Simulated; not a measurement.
# TiVH4: one candidate structure

Aim: relax TiVH4 from this start, structure listed in a database for this formula (R-3m, No. 166), and see where it ends.

Computed with an electronic-structure code (DFT PBEsol, scalar-relativistic, plane waves, PAW, unless a step's input says otherwise).

## (1) The structure to begin with

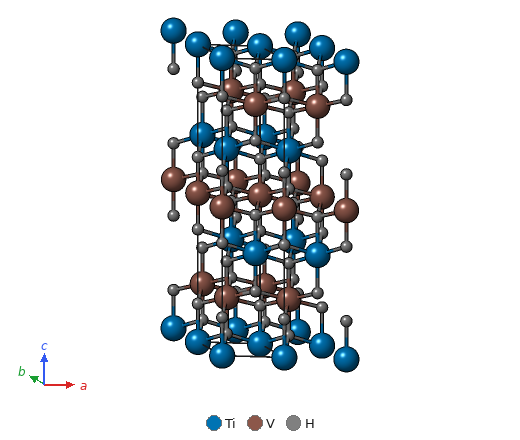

Start, viewed slightly off an axis; titanium blue, vanadium brown, hydrogen grey. 2×2×1 cells are drawn. Atoms on the faces are drawn again on the opposite ones. The cell drawn here is the conventional one.

As a file:

```
CELL_PARAMETERS angstrom
1.52151 0.87844 4.96583
-1.52151 0.87844 4.96583
0.00000 -1.75689 4.96583
ATOMIC_POSITIONS crystal
Ti 0.00000 0.00000 0.00000
V 0.50000 0.50000 0.50000
H 0.62141 0.62141 0.62141
H 0.12833 0.12833 0.12833
H 0.87167 0.87167 0.87167
H 0.37859 0.37859 0.37859
```

## (2) Probe: one point at the start

Input file input.yaml:

```yaml
crystal:
  lattice:
    - [1.5215097685, 0.8784440744, 4.9658345861]
    - [-1.5215097685, 0.8784440744, 4.9658345861]
    - [0.0, -1.7568881489, 4.9658345861]
  atoms:
    - { symbol: Ti, position: [0.0, 0.0, 0.0] }
    - { symbol: V, position: [0.5, 0.5, 0.5], spin: 2.0 }
    - { symbol: H, position: [0.62140846, 0.62140846, 0.62140846] }
    - { symbol: H, position: [0.12833098, 0.12833098, 0.12833098] }
    - { symbol: H, position: [0.87166902, 0.87166902, 0.87166902] }
    - { symbol: H, position: [0.37859154, 0.37859154, 0.37859154] }
basis:
  ecutwfc: 420
kpoints:
  mp_grid: { grid: [6, 6, 6] }
hamiltonian:
  xc: pbesol
scf:
  occupations: { method: gaussian, width: 0.1 }
  lower_state_search: "off"
output:
  forces: true
  stress: true
  eigenvalues: true
  populations: true
magnetization:
  spin_polarized: true
```

Run with:

```console
dft run input.yaml --threads 1 --pin off --max-ram 2560MiB --backend cpu --events-out ev --progress --plain --runs-dir out
```

The program printed, cut to the lines that bear on the results:

```text
[...]
SCF converged after 21 iterations
Magnetization: 0.0000 μB (14.5000 up, 14.5000 down)
Absolute magnetization: 0.0000 μB (∫|ρ↑−ρ↓|, with the PAW one-centre terms)
Spin contamination: 0.0000 ħ² per cell (⟨S²⟩ above its minimum at these occupations)
Per-site moments (μB) at R_I (Å): [(4.813772676217479e-6, 0.7762508981529963), (6.927374231380665e-6, 0.7460817330200087), (1.597123644946446e-7, 0.7460817330200087), (1.1391393959476596e-7, 0.7620448314171128), (1.139139395434484e-7, 0.7620448314171124), (1.5971236448652076e-7, [...]
Free energy (F): -5424.283463 eV
[...]
E sigma→0 (E₀):  -5424.273587 eV
Entropy (-TS):   -0.019751 eV (-3.292 meV/atom)
Fermi energy:    12.799351 eV
[...]
  atom   4  H      0.00000000    -0.00000000     0.02492768
  atom   5  H     -0.00000000     0.00000000    -0.02492768
  atom   6  H     -0.00000000    -0.00000000     0.00170815
[...]
--- Stress (GPa, compression-positive) ---
       -3.463552      -0.000000      -0.000000
       -0.000000      -3.463552       0.000000
       -0.000000       0.000000      -3.971205
  P = ⅓ Tr σ = -3.6328 GPa (-36.328 kbar)
--- Band table (eV; the first three rows and the last of 64) ---
[... band rows left out ...]
[...]
--- Löwdin populations: 6 sites ---
  site symbol       q [e]    m [muB]
     0     Ti     11.5326     0.0000
     1      V     12.4953     0.0000
     2      H      1.1971    -0.0000
     3      H      1.1926    -0.0000
     4      H      1.1926    -0.0000
     5      H      1.1971    -0.0000
  spilling = 0.006644 (of n_electrons = 29.000000)
```

Wall time 6.4 s (1 thread of Arm Neoverse V2, shared host); peak memory 0.34 GiB.

Per atom:

| atom | Löwdin electrons |
| --- | --- |
| Ti1 | 11.53 |
| V2 | 12.50 |
| H3 | 1.20 |
| H4 | 1.19 |
| H5 | 1.19 |
| H6 | 1.20 |

The Löwdin counts miss 0.19 of the 29 electrons, which the atomic orbitals do not span, so they are no charges.

From the probe: pressure -3.6 GPa, largest force 0.02 eV/Å, gap on this mesh none (metal). By this gap the next run takes a mesh of 12×12×12.

(Part 1 of 3 ends here.)
